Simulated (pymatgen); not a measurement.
# X-ray powder lines of V₂O₅

V₂O₅ in the orthorhombic space group Pmmn, a = 3.564 Å, b = 11.512 Å and c = 4.368 Å. What is shown is a simulation from the crystal structure: X-rays of 1 Å, from 1° to 30°, kinematic theory, B factors of 1.5 to 2.2 Å². Lines under 1 % of the strongest are left out.

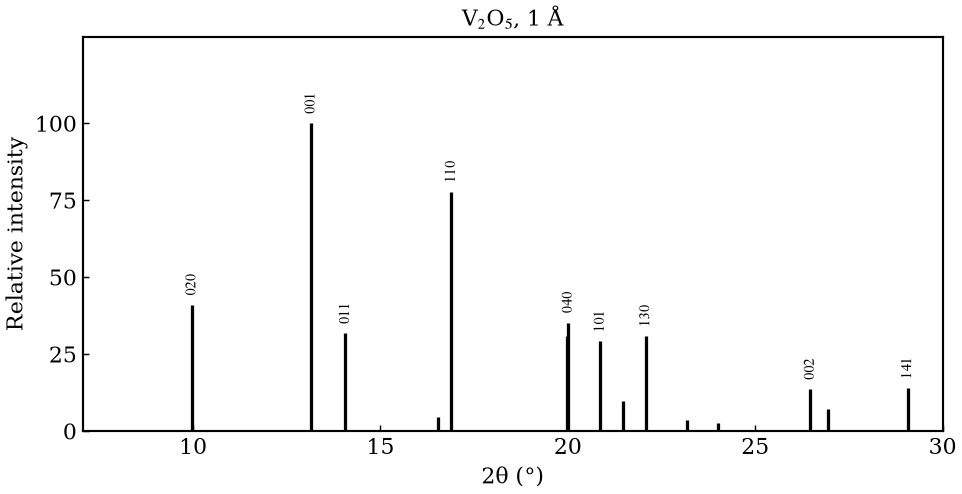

The strongest line is (001) at 2θ = 13.15°, which by Bragg's law belongs to a spacing of 4.368 Å. The next strongest, (110) at 16.89°, reaches 78 % of it. (031) and (040) lie only 0.03° apart near 20.0°, so a laboratory diffractometer would show them as one peak. Eight lines reach a fifth of the strongest: (020), (001), (011), (110), (031), (040), (101) and (130). Towards low angles the pattern ends with (020) at 9.97°, from planes 5.756 Å apart.

Run time: 1.4 s on 1 thread of Arm Neoverse V2, shared host (pymatgen, X-ray powder pattern, V2O5).
